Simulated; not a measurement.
## The vacancy V_O in SrO (Fm-3m) at charge 0

One charge state (0) of a vacancy in SrO (Fm-3m), run in a cell of 54 host atoms with 1 O taken out.

Program: an electronic-structure code. Level of theory: plane-wave PAW DFT, r2SCAN; relaxation and single points of a defect supercell. Results are calculated unless marked as measured.

## Step 1: Starting point

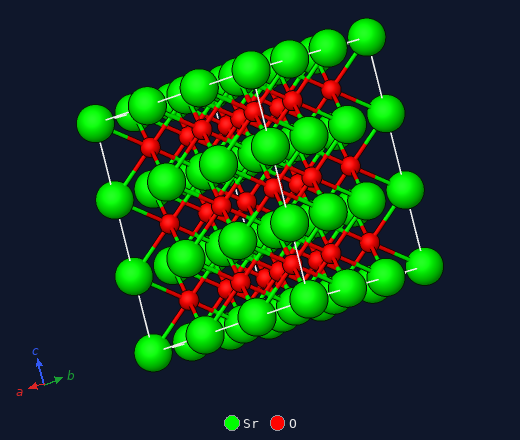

The starting structure, seen slightly off an axis (strontium green, oxygen red). Bonds to atoms that aren't drawn are left out. Some periodic images of atoms are drawn too.

The cell holds 53 atoms: 27 Sr and 26 O. Cell: a = 10.618 Å, b = 10.618 Å, c = 10.618 Å, α = 60.0°, β = 60.0°, γ = 60.0°. It derives from SrO (space group Fm-3m). Nearest the centre at fractional (0.667, 0.667, 0.333): Sr27 at 2.50 Å, Sr31 at 2.50 Å, Sr43 at 2.50 Å, Sr33 at 2.50 Å, Sr49 at 2.50 Å, Sr45 at 2.50 Å, O36 at 3.54 Å, O48 at 3.54 Å.

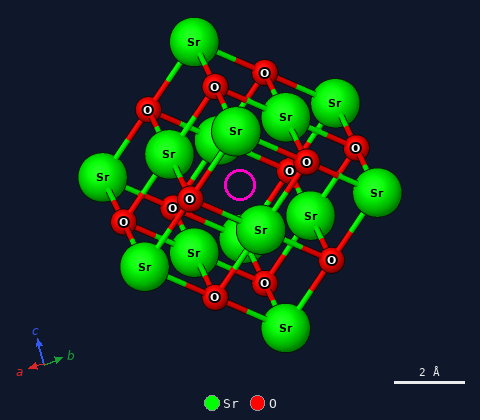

The atoms within 5 Å of the centre. A ring marks the centre wherever it is empty.

As a file:

```xyz
53
Lattice="0.0000 7.5082 7.5082 7.5082 0.0000 7.5082 7.5082 7.5082 0.0000" Properties=species:S:1:pos:R:3 pbc="T T T"
Sr    2.5027    2.5027    2.5027
O     0.0000    0.0000    0.0000
Sr    5.0055    5.0055    2.5027
O     2.5027    2.5027    0.0000
Sr    7.5082    7.5082    2.5027
O     5.0055    5.0055    0.0000
Sr    5.0055    2.5027    5.0055
O     2.5027    0.0000    2.5027
Sr    7.5082    5.0055    5.0055
O     5.0055    2.5027    2.5027
Sr   10.0109    7.5082    5.0055
O     7.5082    5.0055    2.5027
Sr    7.5082    2.5027    7.5082
O     5.0055    0.0000    5.0055
Sr   10.0109    5.0055    7.5082
O     7.5082    2.5027    5.0055
Sr   12.5137    7.5082    7.5082
O    10.0109    5.0055    5.0055
Sr    2.5027    5.0055    5.0055
O     0.0000    2.5027    2.5027
Sr    5.0055    7.5082    5.0055
O     2.5027    5.0055    2.5027
Sr    7.5082   10.0109    5.0055
O     5.0055    7.5082    2.5027
Sr    5.0055    5.0055    7.5082
O     2.5027    2.5027    5.0055
Sr    7.5082    7.5082    7.5082
O     5.0055    5.0055    5.0055
Sr   10.0109   10.0109    7.5082
O     7.5082    7.5082    5.0055
Sr    7.5082    5.0055   10.0109
O     5.0055    2.5027    7.5082
Sr   10.0109    7.5082   10.0109
O     7.5082    5.0055    7.5082
Sr   12.5137   10.0109   10.0109
O    10.0109    7.5082    7.5082
Sr    2.5027    7.5082    7.5082
O     0.0000    5.0055    5.0055
Sr    5.0055   10.0109    7.5082
O     2.5027    7.5082    5.0055
Sr    7.5082   12.5137    7.5082
O     5.0055   10.0109    5.0055
Sr    5.0055    7.5082   10.0109
O     2.5027    5.0055    7.5082
Sr    7.5082   10.0109   10.0109
O     5.0055    7.5082    7.5082
Sr   10.0109   12.5137   10.0109
O     7.5082   10.0109    7.5082
Sr    7.5082    7.5082   12.5137
O     5.0055    5.0055   10.0109
Sr   10.0109   10.0109   12.5137
Sr   12.5137   12.5137   12.5137
O    10.0109   10.0109   10.0109
```

Known beforehand: the electronic dielectric constant, 3.86, and the static one, 21.43, computed on the host (DFPT, PBEsol, on the r2SCAN cell), and a cell off the functional's own equilibrium shifts the ionic part.

The relaxed host is scaled by −3.0 % along all axes; the dielectric constants are those of the unstrained host.

The cell's shortest repeat is 10.6 Å.

## Step 2: Geometry, r2SCAN

Each atom starts 0.05 Å or so off its site in a random direction: a symmetric start keeps its symmetry, and would miss off-centre moves and Jahn–Teller distortions. Forces are taken at one point at (¼, ¼, ¼).

The input, q0.relax/input.yaml:

```yaml
crystal:
  lattice:
    - [0.0, 2.5027319, 2.5027319]
    - [2.5027319, 0.0, 2.5027319]
    - [2.5027319, 2.5027319, 0.0]
  atoms:
    - { symbol: Sr, position: [0.5, 0.5, 0.5] }
    - { symbol: O, position: [0.0, 0.0, 0.0] }
  supercell: [3, 3, 3]
  defects: [{ vacancy: 51 }]
basis:
  ecutwfc: 500
  xc_grid: 2
hamiltonian:
  xc: r2scan
  pseudopotentials: { kind: paw, paw: { folder: soft_1 } }
kpoints:
  mp_grid: { grid: [1, 1, 1], shift: [0.25, 0.25, 0.25] }
scf:
  occupations: { method: fixed }
  max_iter: 60
output:
  forces: true
  charged_corrections: { epsilon: 3.86, static_epsilon: 21.43 }
relax:
  f_tol: 0.02
  max_steps: 80
  random_displacement: { amplitude: 0.05, seed: 1546 }
checkpoint:
  write: "../q0.relax.run"
  compress: false
  write_wavefunctions: true
  write_every: 100000
```

On the command line:

```bash
$ dft run input.yaml --threads 4 --pin off --max-ram 15073MiB --backend cpu --events-out ev --progress --plain --runs-dir out
```

Numbers of over 12 decimals in the logs are rounded to 6 here.

Log:

```text
[... repeated set-up lines and file paths are left out, and long positions are rounded to six places ...]
Engine: dft, aarch64-unknown-linux-gnu
Pseudopotentials: kind: paw
Pseudopotential: Sr, paw, valence charge 10, recommended cutoff 500 eV (meta_gga), soft_1/Sr.paw
Pseudopotential: O, paw, valence charge 6, recommended cutoff 500 eV (meta_gga), soft_1/O.paw
Functional definition: r2SCAN
  parameter k0 = 0.174
  parameter k1 = 0.065
  parameter a1 = 4.9479
  exchange = r2scan_x(k0 = k0, k1 = k1, a1 = a1)
  correlation = r2scan_c
Crystal: 53 atoms, lattice volume = 846.519 Å³
Basis set: ecut = 500 eV, 21595 PW (Γ), exchange–correlation on 160×160×160 points (8 copies of the dense FFT grid, shifted against one another)
Bands: 266, of which v1, the nominal top of the filled ones, is band 213 counted from 1 (212 counted from 0)
Symmetry: 1 space group operations
k-points: 1
Non-local potential: Sr, projectors of the file, l = 0: 3, l = 1: 2, l = 2: 2
Non-local potential: O, projectors of the file, l = 0: 2, l = 1: 2, l = 2: 1
PAW form: soft (Blöchl's): semilocal exchange-correlation on the pseudo side does not see the compensation charge
PAW frozen core: Sr, regenerated for the run's functional (the file was generated under x = pbe(κ = 0.804, μ = 0.219515), c = pbe(β = 0.066725))
PAW frozen core: O, regenerated for the run's functional (the file was generated under x = pbe(κ = 0.804, μ = 0.219515), c = pbe(β = 0.066725))
PAW one-centre angular grid: Sr, 302 points (default); XC on 160 Gauss nodes
PAW one-centre angular grid: O, 302 points (default); XC on 160 Gauss nodes
Initial density: superposition of atomic densities (chi_scale 0.1, normalization cell, long waves kept (reshape's long-wave potential 0.31 eV rms))
Initial wavefunctions: pseudopotential atomic-orbital guess
Functional: x = r2scan, c = r2scan; τ floored in thin density (d = 2e-4 eV/Å³)
SCF iter   1: F=—  HF=-110854.503619 eV  |F-HF|=—  |Δ(HF+E_count)|=         —  Δρ=7.28e-2  dr2=4.12e1  dr2_τ=2.05e0  ethr=3.10e-3  ⟨swp⟩=7.0  Hψ=1018  notcnv=0  defer=53
preconditioner: auto → Resta (q_TF=auto, 2.433 Å⁻¹)  ε∞=3.3  [insulator: Δε(μ)=2.273 eV  Ē_g=16.345 eV  n_scr=180 (ndim 8)  ℏωp=24.6 eV  f_vac=0.000  ε∞_Penn≈3.3]
SCF iter   2: F=—  HF=-110853.737913 eV  |F-HF|=—  |Δ(HF+E_count)|=   7.66e-1  Δρ=2.89e-2  dr2=9.16e0  dr2_τ=1.07e0  ethr=3.10e-3  ⟨swp⟩=10.0  Hψ=1083  notcnv=0  defer=50
SCF iter   3: F=—  HF=-110853.851381 eV  |F-HF|=—  |Δ(HF+E_count)|=   1.13e-1  Δρ=1.53e-2  dr2=2.25e0  dr2_τ=1.25e-1  ethr=2.15e-3  ⟨swp⟩=5.0  Hψ=479  notcnv=0  defer=50
SCF iter   4: F=—  HF=-110854.471084 eV  |F-HF|=—  |Δ(HF+E_count)|=   6.20e-1  Δρ=5.59e-3  dr2=3.47e-1  dr2_τ=1.78e-2  ethr=5.29e-4  ⟨swp⟩=4.0  Hψ=292  notcnv=0  defer=51
SCF iter   5: F=—  HF=-110854.504216 eV  |F-HF|=—  |Δ(HF+E_count)|=   3.31e-2  Δρ=1.69e-3  dr2=2.30e-2  dr2_τ=1.85e-3  ethr=8.14e-5  ⟨swp⟩=7.0  Hψ=399  notcnv=0  defer=51
SCF iter   6: F=—  HF=-110854.502721 eV  |F-HF|=—  |Δ(HF+E_count)|=   1.49e-3  Δρ=4.59e-4  dr2=1.61e-3  dr2_τ=1.71e-4  ethr=5.40e-6  ⟨swp⟩=4.0  Hψ=757  notcnv=0  defer=51
SCF iter   7: F=—  HF=-110854.504941 eV  |F-HF|=—  |Δ(HF+E_count)|=   2.22e-3  Δρ=1.37e-4  dr2=8.43e-5  dr2_τ=1.52e-5  ethr=3.78e-7  ⟨swp⟩=2.0  Hψ=436  notcnv=0  defer=51
SCF iter   8: F=-110854.504986 eV  HF=-110854.504987 eV  |F-HF|=1.31e-6  |Δ(HF+E_count)|=   4.59e-5  Δρ=2.48e-5  dr2=4.25e-6  dr2_τ=4.13e-7  ethr=2.35e-9  ⟨swp⟩=8.0  Hψ=1068  notcnv=0
SCF 1 converged in 8 iterations: F = -110854.504986 eV  dr2 = 4.25e-6
  greatest PAW one-centre occupation: 0.989 electrons in one spin orbital (limit 2), on the Sr atom at site 30 (counted from 0), in its partial waves of l = 0
relax step   1: F+E_penalty+E_count = -110854.50498556 eV  Δ(F+E_penalty+E_count) = +0.000e0 eV  max|allowed force component| = 8.839e-1 eV/Å  Δτ_max = 0.0000 Å  (8 SCF iters, dr2 threshold 1.00e-5 eV, accepted)
[... the SCF cycles and remarks between the steps are left out from here to the last step ...]
relax step   2: F+E_penalty+E_count = -110854.47940989 eV  Δ(F+E_penalty+E_count) = +2.558e-2 eV  max|allowed force component| = 1.599e0 eV/Å  Δτ_max = 0.1949 Å  (9 SCF iters, dr2 threshold 4.88e-5 eV, rejected (line search))
relax step   3: F+E_penalty+E_count = -110855.14167759 eV  Δ(F+E_penalty+E_count) = -6.367e-1 eV  max|allowed force component| = 6.977e-2 eV/Å  Δτ_max = 0.0834 Å  (9 SCF iters, accepted)
relax step   4: F+E_penalty+E_count = -110855.14065383 eV  Δ(F+E_penalty+E_count) = +1.024e-3 eV  max|allowed force component| = 8.988e-2 eV/Å  Δτ_max = 0.0174 Å  (6 SCF iters, rejected (line search))
SCF iter   1: F=—  HF=-110855.131611 eV  |F-HF|=—  |Δ(HF+E_count)|=         —  Δρ=7.55e-4  dr2=3.60e-3  dr2_τ=5.09e-2  ethr=8.60e-6  ⟨swp⟩=7.0  Hψ=1094  notcnv=0  defer=51
SCF iter   2: F=—  HF=-110855.141840 eV  |F-HF|=—  |Δ(HF+E_count)|=   1.02e-2  Δρ=3.52e-4  dr2=6.94e-4  dr2_τ=7.29e-5  ethr=8.44e-7  ⟨swp⟩=2.0  Hψ=499  notcnv=0  defer=51
SCF iter   3: F=—  HF=-110855.141712 eV  |F-HF|=—  |Δ(HF+E_count)|=   1.28e-4  Δρ=1.36e-4  dr2=1.16e-4  dr2_τ=1.79e-5  ethr=1.63e-7  ⟨swp⟩=3.0  Hψ=392  notcnv=0  defer=50
SCF iter   4: F=—  HF=-110855.141740 eV  |F-HF|=—  |Δ(HF+E_count)|=   2.76e-5  Δρ=4.11e-5  dr2=9.95e-6  dr2_τ=1.32e-6  ethr=2.72e-8  ⟨swp⟩=2.0  Hψ=405  notcnv=0  defer=50
SCF iter   5: F=—  HF=-110855.143774 eV  |F-HF|=—  |Δ(HF+E_count)|=   2.03e-3  Δρ=8.08e-6  dr2=5.71e-7  dr2_τ=7.23e-8  ethr=2.34e-9  ⟨swp⟩=2.0  Hψ=430  notcnv=0  defer=47
SCF iter   6: F=-110855.143774 eV  HF=-110855.143774 eV  |F-HF|=4.42e-9  |Δ(HF+E_count)|=   2.59e-7  Δρ=2.42e-6  dr2=4.21e-8  dr2_τ=3.58e-9  ethr=2.35e-11  ⟨swp⟩=6.0  Hψ=972  notcnv=0
SCF 5 converged in 6 iterations: F = -110855.143774 eV  dr2 = 4.21e-8
relax step   5: F+E_penalty+E_count = -110855.14377447 eV  Δ(F+E_penalty+E_count) = -2.097e-3 eV  max|allowed force component| = 5.468e-3 eV/Å  Δτ_max = 0.0077 Å  (6 SCF iters, accepted)
NSCF: frozen V_eff on 1 k-points
the band table was solved once a step of the walk had ended and its energy, with any forces and stress, was formed, with the checks that follow a solve (1372 applications of the Hamiltonian). They found nothing against the state; [...]
iter 1 solved again at ethr=9.90e-12 eV; its pass at ethr=3.10e-3 eV (dr2=4.22e-8 eV) is discarded
SCF iter   1: F=—  HF=-110855.143774 eV  |F-HF|=—  |Δ(HF+E_count)|=         —  Δρ=2.41e-6  dr2=4.21e-8  dr2_τ=3.58e-9  ethr=9.90e-12  ⟨swp⟩=1.0  Hψ=738  notcnv=0
SCF iter   2: F=-110855.143774 eV  HF=-110855.143774 eV  |F-HF|=3.00e-9  |Δ(HF+E_count)|=   9.63e-9  Δρ=1.34e-6  dr2=1.41e-8  dr2_τ=8.47e-10  ethr=9.89e-12  ⟨swp⟩=4.0  Hψ=705  notcnv=0
SCF 6 converged in 2 iterations: F = -110855.143774 eV  dr2 = 1.41e-8
NSCF: frozen V_eff on 1 k-points
the band table was solved once a step of the walk had ended and its energy, with any forces and stress, was formed, with the checks that follow a solve (946 applications of the Hamiltonian). They found nothing against the state; [...]
SCF converged after 2 iterations
Free energy (F): -110855.143774 eV
Harris-Foulkes:  -110855.143774 eV  (|F-HF|=3.00e-9)
Internal energy: -110855.143774 eV  (E = F + TS)
E sigma→0 (E₀):  -110855.143774 eV
Fermi energy:    11.919997 eV
--- Per-component energies (eV) ---
  E_band       = -1460.727270
  E_kinetic    = 10882.215469
  E_local      = -22939.096719  (includes V_loc(G=0)·N_el)
  E_nonlocal   = 7640.830987
  E_hartree    = 6131.843749
  E_xc         = -6385.833380
  E_vxc        = -7381.274951  (∫ρ·V_xc dr)
  E_paw        = -77505.370214  (= ΣΔE_a)
  E_vpaw       = -2344.980020  (= ΣTr[D̂ρ^β])
  E_aug_tail   = 0.006678  (compensation charges beyond the density's cutoff)
  E_vtau       = 417.884847  (kinetic-family band-sum trace: ∫τ·v_τ [+ j·A + Jᵃ·Aᵃ] dr)
  E_ewald      = -28674.966896
  E_core_change = -4.773447  (= ΣΔE_core)
  E_smearing   = -0.000000  (= −TS)
  E_closure    = -0.000000  (closes the sum)
  Σ components = -110855.143774   (vs F -110855.143774, Δ=0.00e0)
--- Forces (eV/Å), atoms counted from 1 ---
  atom   1  Sr     0.00025264     0.00201613    -0.00028402
  atom   2  O     -0.00143428    -0.00021998     0.00263231
  [... 24 atoms left out ...]
  atom  27  Sr    -0.00341873     0.00124890    -0.00035165
  [... 3 atoms left out ...]
  atom  31  Sr    -0.00005521    -0.00234168     0.00111356
  [... 1 atom left out ...]
  atom  33  Sr    -0.00185161    -0.00070954     0.00281077
  [... 2 atoms left out ...]
  atom  36  O      0.00148911    -0.00295353    -0.00018756
  [... 3 atoms left out ...]
  atom  40  O      0.00211489     0.00340164    -0.00278152
  [... 2 atoms left out ...]
  atom  43  Sr    -0.00186864    -0.00023864    -0.00157472
  [... 1 atom left out ...]
  atom  45  Sr    -0.00227741    -0.00279327    -0.00027291
  [... 2 atoms left out ...]
  atom  48  O     -0.00077963     0.00117456    -0.00043366
  atom  49  Sr    -0.00012386    -0.00203039     0.00019085
  [... 3 atoms left out ...]
  atom  53  O      0.00023236    -0.00104980     0.00213625
  max |Σ_I F_I| component: 1.26e-3 eV/Å
--- Band table (eV) ---
  k-point 0: bands = ["-24.5886", "-24.5045", "-24.4704", "-24.4699", [... 258 left out ...] "17.0676", "17.1257", "17.2166", "17.2370"]
--- Relaxed structure (5 steps of the walk, 3 accepted, 0 SCFs on fresh bases) ---
  F+E_penalty+E_count = -110855.14377447 eV   max|allowed force component| = 5.468e-3 eV/Å
  atoms:
    - { symbol: Sr, position: [0.166561, 0.167528, 0.165798] }
    - { symbol: O, position: [0.000125, 0.001074, -0.001510] }
    [... 24 atoms left out ...]
    - { symbol: Sr, position: [0.497021, 0.498027, 0.501476] }
    [... 3 atoms left out ...]
    - { symbol: Sr, position: [0.497064, 0.836410, 0.163076] }
    [... 1 atom left out ...]
    - { symbol: Sr, position: [0.497467, 0.836855, 0.501941] }
    [... 2 atoms left out ...]
    - { symbol: O, position: [0.332796, 0.667389, 0.666195] }
    [... 3 atoms left out ...]
    - { symbol: O, position: [0.666687, 0.001253, 0.332622] }
    [... 2 atoms left out ...]
    - { symbol: Sr, position: [0.835430, 0.498029, 0.163092] }
    [... 1 atom left out ...]
    - { symbol: Sr, position: [0.835908, 0.498426, 0.501956] }
    [... 2 atoms left out ...]
    - { symbol: O, position: [0.666467, 0.333732, 0.666154] }
    - { symbol: Sr, position: [0.835873, 0.836840, 0.163544] }
    [... 3 atoms left out ...]
    - { symbol: O, position: [0.666685, 0.667604, 0.666270] }
```

Run time: 87 s. Hardware: 4 threads of Arm Neoverse V2, shared host; peak memory 2.1 GiB.

Step by step:

| step | energy less that of the first step (eV) | largest force component (eV/Å) |
| --- | --- | --- |
| 1 | 0.0000 | 0.8839 |
| 2 | 0.0256 | 1.5990 |
| 3 | -0.6367 | 0.0698 |
| 4 | -0.6357 | 0.0899 |
| 5 | -0.6388 | 0.0055 |

Relaxation steps 2, 4 were tried and not accepted.

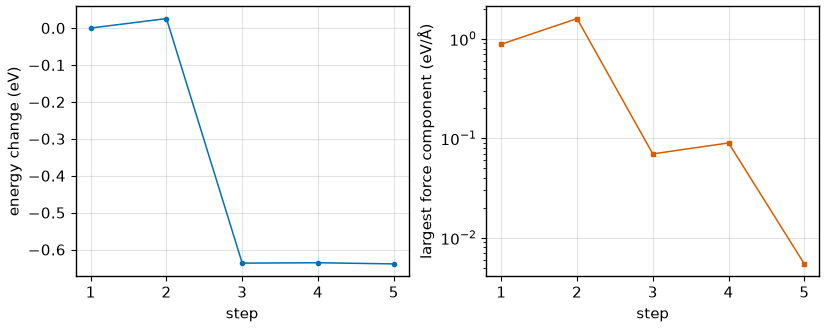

Energy and largest force along the relaxation.

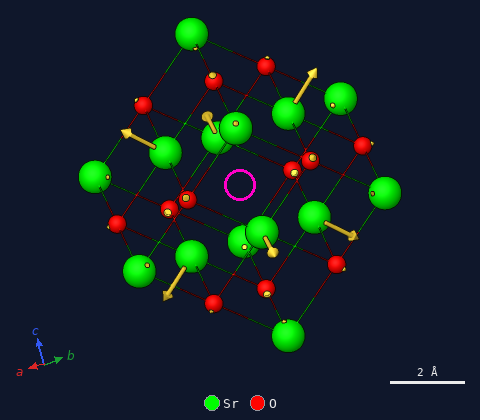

Displacements in the relaxation from the typed sites near the centre, exaggerated, the mean shift taken out; the longest in the cell stands for 0.04 Å. A ring marks the centre wherever it is empty.

The atoms that moved most (Å, from the sites as typed, ahead of the random displacement, the mean shift of all atoms taken out):

| atom | dx | dy | dz | length |
| --- | --- | --- | --- | --- |
| Sr45 | 0.004 | 0.042 | 0.003 | 0.042 |
| Sr33 | 0.042 | 0.003 | 0.003 | 0.042 |
| Sr27 | -0.003 | -0.003 | -0.041 | 0.042 |
| Sr49 | 0.004 | 0.004 | 0.041 | 0.041 |
| Sr31 | -0.003 | -0.041 | -0.003 | 0.041 |
| Sr43 | -0.041 | -0.003 | -0.003 | 0.041 |
| O40 | 0.005 | 0.003 | 0.005 | 0.008 |
| O53 | 0.005 | 0.005 | 0.003 | 0.008 |

The largest force component ends at 0.0055 eV/Å, within the tolerance of 0.02 eV/Å. The energy fell by 0.64 eV, counted from the randomly displaced start.

Neighbours of the ideal centre at the end:

| atom | distance (Å) |
| --- | --- |
| Sr45 | 2.537 |
| Sr27 | 2.540 |
| Sr33 | 2.544 |
| Sr43 | 2.544 |
| Sr49 | 2.548 |
| Sr31 | 2.552 |
| O48 | 3.535 |
| O10 | 3.538 |
| O36 | 3.540 |
| O53 | 3.540 |
| O16 | 3.543 |
| O46 | 3.544 |
| O14 | 3.546 |
| O22 | 3.548 |
| O34 | 3.549 |
| O40 | 3.549 |

(Continued in part 2 of 2.)

[Logs are printed without paths, hosts, clocks, repeated set-up lines and the standing remarks that a program may print on its own settings, such as how far it seeks lower states.]

[Hosts, paths, dates, database ids (printed as entryN), source tags and the programs' standing remarks are cut or masked in the printed files.]

[A defect's name tells the site on which it was built; relaxed atoms can leave that site.]

[For some hosts the program warned that the k-mesh of the response run may be too coarse for force constants and the static dielectric constant; such warnings are not shown here.]
